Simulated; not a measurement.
# CH4O3Si: one molecule under many settings

How do the results and run time of CH4O3Si respond when the settings are drawn wide?

Program: an electronic-structure code, Gaussian basis. Level of theory: the settings change from run to run. These are calculated values, not measurements.

## 1. The relaxed structure

The geometry comes from an earlier relaxation with PBE0-D4 in a triple-zeta def2 set; it is a stationary point, not always the lowest conformer.

SMILES `O=C[SiH](O)O`, 9 atoms, charge 0, spin multiplicity 1.

Atoms are counted from 1 here; the program's logs count them from 0.

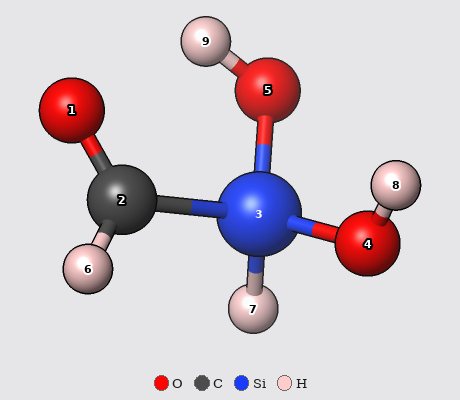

The geometry (oxygen red, carbon dark grey, silicon blue, hydrogen pink); atoms are numbered from 1 in the order of the file.

## 2. MP2/def2-TZVPP

Options: atoms shaken by 0.03 Å, the search for lower states set to off.

File in.yaml:

```yaml
crystal:
  periodic: [false, false, false]
  atoms:
    - {symbol: O, position_ang: [-0.872169, 1.799275, 0.536278]}
    - {symbol: C, position_ang: [-0.524959, 0.733636, 0.999440]}
    - {symbol: Si, position_ang: [-0.075058, -0.662829, -0.188380]}
    - {symbol: O, position_ang: [1.479056, -1.176674, 0.029337]}
    - {symbol: O, position_ang: [-0.257836, 0.051662, -1.712766]}
    - {symbol: H, position_ang: [-0.522543, 0.605981, 2.106036]}
    - {symbol: H, position_ang: [-0.917374, -1.850399, -0.066823]}
    - {symbol: H, position_ang: [2.232970, -0.567103, -0.220090]}
    - {symbol: H, position_ang: [-0.522055, 1.047910, -1.580903]}
basis:
  gaussian: {orbitals: def2-TZVPP}
hamiltonian: {xc: {name: HF}}
correlation: {method: mp2}
scf: {lower_state_search: off}
output: {forces: true}
```

Launch:

```bash
$ dft run in.yaml --threads 2 --pin off --events-out ev --progress --plain --max-ram 4352MiB
```

The program printed (excerpt; [...] marks lines left out):

```text
Functional definition: HF
  name "HF"
  cite "Fock, Z. Phys. 61, 126 (1930) doi:10.1007/BF01340294"
  parent pbe
[...]
1361 factors; integrals over basis functions are off by at most 1.3e-3 eV
[...]
mean field -15072.93617275 eV, -553.9201875454 hartree, gradient 2.9e-6 eV, S^2 0.000000; 0 other end points of the search recorded, 0 dependent functions left out
9 core orbitals not correlated: weight in the atoms' cores, before any rotation towards them, 1.000 or more for the frozen orbitals, at most 0.000 for the correlated occupied ones
reference -15072.93617275 eV, -553.9201875454 hartree; 15, 15 occupied and 198, 198 virtual orbitals, 1361 factors
second order -26.89846231 eV of doubles, -0.00000000 eV of singles
[...]
Total energy: -15099.83463506 eV, -554.9086878030 hartree
Atom 0 at    -0.872169     1.799275     0.536278 Å, force    -0.252922     1.158042    -0.474380 eV/Å
Atom 1 at    -0.524959     0.733636     0.999440 Å, force    -0.095828    -0.831425     1.048081 eV/Å
Atom 2 at    -0.075058    -0.662829    -0.188380 Å, force     0.728168     0.334824    -2.036880 eV/Å
Atom 3 at     1.479056    -1.176674     0.029337 Å, force     1.167398     1.014373    -0.274297 eV/Å
Atom 4 at    -0.257836     0.051662    -1.712766 Å, force    -0.687116     2.235880     1.584770 eV/Å
Atom 5 at    -0.522543     0.605981     2.106036 Å, force     0.088050     0.069289    -0.151042 eV/Å
Atom 6 at    -0.917374    -1.850399    -0.066823 Å, force    -0.021832    -0.070074     0.150210 eV/Å
Atom 7 at     2.232970    -0.567103    -0.220090 Å, force    -1.617449    -1.116663     0.446125 eV/Å
Atom 8 at    -0.522055     1.047910    -1.580903 Å, force     0.691531    -2.794247    -0.292587 eV/Å
Dipole moment:     0.168790     0.050784     0.281751 e Å
Checks for a lower state left out: starts, cluster_reference, orbital_swaps, neighbouring_geometries, increment
```

Wall time 9 s (2 threads of Arm Neoverse V2, shared host); peak memory 0.62 GiB.

Largest force 2.893 eV/Å, dipole 1.60 D.

## 3. HSE06/def2-mTZVPP

Options: multiplicity 3, atoms shaken by 0.15 Å, a point charge of 1.00 e beside it, D3(BJ) with three-body dispersion.

File in.yaml:

```yaml
crystal:
  periodic: [false, false, false]
  atoms:
    - {symbol: O, position_ang: [-0.826178, 1.587237, 0.738412]}
    - {symbol: C, position_ang: [-0.623430, 0.782494, 0.969265]}
    - {symbol: Si, position_ang: [-0.111256, -0.380688, -0.384224]}
    - {symbol: O, position_ang: [1.503520, -1.187258, -0.096631]}
    - {symbol: O, position_ang: [-0.215870, 0.187216, -1.509889]}
    - {symbol: H, position_ang: [-0.403130, 0.642351, 2.072140]}
    - {symbol: H, position_ang: [-1.073912, -1.911092, 0.174541]}
    - {symbol: H, position_ang: [2.123551, -0.597283, 0.006637]}
    - {symbol: H, position_ang: [-0.287179, 0.941773, -1.552698]}
basis:
  gaussian: {orbitals: def2-mTZVPP, point_charges: [{charge: 1.00, position_ang: [5.884, 0.213, 0.464]}]}
magnetization: {spin_polarized: true, initial_magnetization: 2}
hamiltonian: {xc: {name: HSE06}, dispersion: d3bjatm}
```

The command is unchanged.

The program printed (excerpt; [...] marks lines left out):

```text
Functional definition: HSE06
  name "HSE06"
  cite "Heyd, Scuseria & Ernzerhof, J. Chem. Phys. 118, 8207 (2003) doi:10.1063/1.1564060"
  cite "Krukau, Vydrov, Izmaylov & Scuseria, J. Chem. Phys. 125, 224106 (2006) doi:10.1063/1.2404663"
  cite "Heyd & Scuseria, J. Chem. Phys. 120, 7274 (2004) doi:10.1063/1.1668634"
  cite "Ernzerhof & Perdew, J. Chem. Phys. 109, 3313 (1998) doi:10.1063/1.476928"
  cite "Perdew, Burke & Ernzerhof, Phys. Rev. Lett. 77, 3865 (1996) doi:10.1103/PhysRevLett.77.3865"
  parent pbe
[...]
  # The whole range is PBE's own exchange, as in plane waves. The composition of these papers is wPBEh.
[...]
1127 factors; their error is unknown
115 factors; integrals over basis functions are off by at most 3.6e-7 eV
[...]
mean field -15090.13791898 eV, -554.5523400596 hartree, gradient 8.4e-5 eV, S^2 2.007953; 0 other end points of the search recorded, 0 dependent functions left out
reference -15090.13795874 eV, -554.5523415209 hartree; 25, 23 occupied and 113, 115 virtual orbitals, 1127 factors
Total energy: -15090.25831023 eV, -554.5567643563 hartree
```

Run time: 3.8 s. Hardware: 2 threads of Arm Neoverse V2, shared host; peak memory 0.44 GiB.

⟨S²⟩ 2.008.

## 4. SVWN5/def2-TZVPD

This run has a point charge of 2.00 e beside it, high accuracy.

File in.yaml:

```yaml
crystal:
  periodic: [false, false, false]
  atoms:
    - {symbol: O, position_ang: [-0.837837, 1.822092, 0.557984]}
    - {symbol: C, position_ang: [-0.525927, 0.742526, 1.011740]}
    - {symbol: Si, position_ang: [-0.046424, -0.654896, -0.226856]}
    - {symbol: O, position_ang: [1.477040, -1.187144, 0.035095]}
    - {symbol: O, position_ang: [-0.239452, 0.084092, -1.669105]}
    - {symbol: H, position_ang: [-0.515164, 0.607576, 2.117696]}
    - {symbol: H, position_ang: [-0.899315, -1.851345, -0.072806]}
    - {symbol: H, position_ang: [2.205792, -0.608676, -0.196605]}
    - {symbol: H, position_ang: [-0.530312, 0.999473, -1.574243]}
basis:
  gaussian: {orbitals: def2-TZVPD, point_charges: [{charge: 2.00, position_ang: [6.709, 0.429, 0.884]}]}
hamiltonian: {xc: {name: SVWN5}}
accuracy: high
output: {forces: true}
```

The command is unchanged.

The program printed (excerpt; [...] marks lines left out):

```text
Functional definition: SVWN5
  name "SVWN5"
  cite "Dirac, Proc. Camb. Phil. Soc. 26, 376 (1930) doi:10.1017/S0305004100016108"
  cite "Slater, Phys. Rev. 81, 385 (1951) doi:10.1103/PhysRev.81.385"
  cite "Vosko, Wilk & Nusair, Can. J. Phys. 58, 1200 (1980) doi:10.1139/p80-159"
[...]
3870 factors; integrals over basis functions are off by at most 3.9e-9 eV
[...]
mean field -15041.29059392 eV, -552.7572339735 hartree, gradient 9.0e-8 eV, S^2 0.000000; 0 other end points of the search recorded, 0 dependent functions left out
[...]
reference -15041.29059913 eV, -552.7572341652 hartree; 24, 24 occupied and 212, 212 virtual orbitals, 3870 factors
Total energy: -15041.29059913 eV, -552.7572341652 hartree
Atom 0 at    -0.837837     1.822092     0.557984 Å, force     0.047241     0.093372    -0.221982 eV/Å
Atom 1 at    -0.525927     0.742526     1.011740 Å, force     0.177488    -0.144654    -0.280464 eV/Å
Atom 2 at    -0.046424    -0.654896    -0.226856 Å, force    -1.045752     0.414950    -0.172448 eV/Å
Atom 3 at     1.477040    -1.187144     0.035095 Å, force     0.420262    -0.511988     0.322667 eV/Å
Atom 4 at    -0.239452     0.084092    -1.669105 Å, force     0.528533    -0.780683     0.198554 eV/Å
Atom 5 at    -0.515164     0.607576     2.117696 Å, force    -0.047707    -0.070496     0.373821 eV/Å
Atom 6 at    -0.899315    -1.851345    -0.072806 Å, force     0.040736    -0.178020     0.003581 eV/Å
Atom 7 at     2.205792    -0.608676    -0.196605 Å, force     0.153993     0.411427    -0.311304 eV/Å
Atom 8 at    -0.530312     0.999473    -1.574243 Å, force    -0.324399     0.788163     0.066251 eV/Å
Dipole moment:    -0.132481     0.011733     0.158335 e Å
```

Wall time 18 s (2 threads of Arm Neoverse V2, shared host); peak memory 1.4 GiB.

Largest force 1.138 eV/Å, dipole 0.99 D.

## 5. SPW92/def2-TZVPP

Options: high accuracy.

in.yaml: that of step 4 with these lines changed.

```diff
@@ -13,5 +13,4 @@
 basis:
-  gaussian: {orbitals: def2-TZVPD, point_charges: [{charge: 2.00, position_ang: [6.709, 0.429, 0.884]}]}
-hamiltonian: {xc: {name: SVWN5}}
+  gaussian: {orbitals: def2-TZVPP}
+hamiltonian: {xc: {name: SPW92}}
 accuracy: high
-output: {forces: true}
```

The command is unchanged.

The program printed:

```text
Functional definition: SPW92
  name "SPW92"
  cite "Dirac, Proc. Camb. Phil. Soc. 26, 376 (1930) doi:10.1017/S0305004100016108"
  cite "Slater, Phys. Rev. 81, 385 (1951) doi:10.1103/PhysRev.81.385"
  cite "Perdew & Wang, Phys. Rev. B 45, 13244 (1992) doi:10.1103/PhysRevB.45.13244"
  exchange = slater_x
  correlation = pw_c
3884 factors; integrals over basis functions are off by at most 3.5e-8 eV
mean field evaluation 1: about -15027.2717 eV, gradient 9.2e1 eV
mean field evaluation 2: about -14975.3919 eV, gradient 1.9e2 eV
mean field evaluation 4: about -15040.1021 eV, gradient 2.3e1 eV
mean field evaluation 8: about -15041.0848 eV, gradient 4.3e-1 eV
mean field evaluation 16: about -15041.0852 eV, gradient 5.0e-5 eV
mean field -15041.08519497 eV, -552.7496857014 hartree, gradient 1.2e-8 eV, S^2 0.000000; 0 other end points of the search recorded, 0 dependent functions left out
reference -15041.08519874 eV, -552.7496858399 hartree; 24, 24 occupied and 198, 198 virtual orbitals, 3884 factors
Total energy: -15041.08519874 eV, -552.7496858399 hartree
```

It took 12 s on 2 threads of Arm Neoverse V2, shared host; peak memory 1.2 GiB.

## 6. SPW92/ANO-RCC-VTZP

in.yaml: that of step 5 with these lines changed.

```diff
@@ -13,4 +13,4 @@
 basis:
-  gaussian: {orbitals: def2-TZVPP}
+  gaussian: {orbitals: ANO-RCC-VTZP}
 hamiltonian: {xc: {name: SPW92}}
-accuracy: high
+output: {forces: true}
```

The command is unchanged.

The program printed (excerpt; [...] marks lines left out):

```text
Functional definition: SPW92
  name "SPW92"
  cite "Dirac, Proc. Camb. Phil. Soc. 26, 376 (1930) doi:10.1017/S0305004100016108"
  cite "Slater, Phys. Rev. 81, 385 (1951) doi:10.1103/PhysRev.81.385"
  cite "Perdew & Wang, Phys. Rev. B 45, 13244 (1992) doi:10.1103/PhysRevB.45.13244"
[...]
1424 factors; their error is unknown
[...]
mean field -15062.22205221 eV, -553.5264508781 hartree, gradient 3.3e-5 eV, S^2 0.000000; 0 other end points of the search recorded, 0 dependent functions left out
[...]
reference -15062.22212152 eV, -553.5264534251 hartree; 24, 24 occupied and 186, 186 virtual orbitals, 1424 factors
Total energy: -15062.22212152 eV, -553.5264534251 hartree
Relativity: scalar
Atom 0 at    -0.837837     1.822092     0.557984 Å, force    -0.048336     0.192331    -0.211217 eV/Å
Atom 1 at    -0.525927     0.742526     1.011740 Å, force     0.092911    -0.247026    -0.303355 eV/Å
Atom 2 at    -0.046424    -0.654896    -0.226856 Å, force    -0.084001     0.190900     0.182641 eV/Å
Atom 3 at     1.477040    -1.187144     0.035095 Å, force    -0.367599    -0.384765     0.124271 eV/Å
Atom 4 at    -0.239452     0.084092    -1.669105 Å, force     0.186248    -0.558802    -0.096452 eV/Å
Atom 5 at    -0.515164     0.607576     2.117696 Å, force     0.014622    -0.052620     0.328479 eV/Å
Atom 6 at    -0.899315    -1.851345    -0.072806 Å, force    -0.071454    -0.168590    -0.002424 eV/Å
Atom 7 at     2.205792    -0.608676    -0.196605 Å, force     0.478261     0.357748    -0.131186 eV/Å
Atom 8 at    -0.530312     0.999473    -1.574243 Å, force    -0.200653     0.670825     0.109244 eV/Å
Dipole moment:     0.172050     0.012043     0.196285 e Å
```

Wall time 4.8 s (2 threads of Arm Neoverse V2, shared host); peak memory 0.35 GiB.

Largest force 0.709 eV/Å, dipole 1.26 D.

[end of part 1 of 2]
